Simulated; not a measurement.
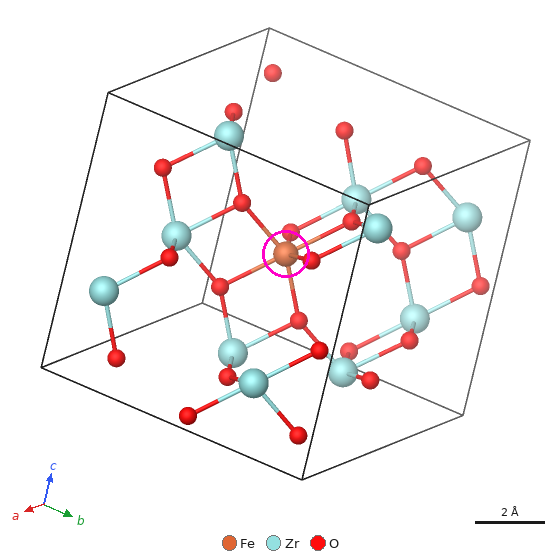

The image is a ball-and-stick drawing of a crystal, viewed from a general direction. Atoms at the boundary of the supercell (the box) are drawn once for each face, edge or corner they touch. The host is ZrO2, in a cell of 30 sites, and the cell carries a charge of -1. A ring marks the defect's site.

Question: Describe the defect.

Answer: Iron on a zirconium site (a substitutional impurity). It is bonded to six O at about 2.0 to 2.2 Å. Not all metal-metal contacts are counted.

Results below were computed with an electronic-structure code, DFT PBE, scalar-relativistic, plane waves, PAW; the settings were a cutoff energy of 420 eV, k-mesh 2×2×2, Gaussian smearing of 0.01 eV, collinear spins.

Question: Does the defective cell carry a moment?

Answer: Yes, 5.0 μB in the cell.

The atoms were relaxed in the host's cell with the program, DFT PBE, scalar-relativistic, plane waves, PAW.

Timing: the PBE relaxation behind this (30 atoms in its input) took 2.8 min of wall time on 4 threads of Intel Xeon Platinum 8488C (Sapphire Rapids), with a peak memory of 1.8 GiB. The machine was shared with other jobs. The program was a development build.
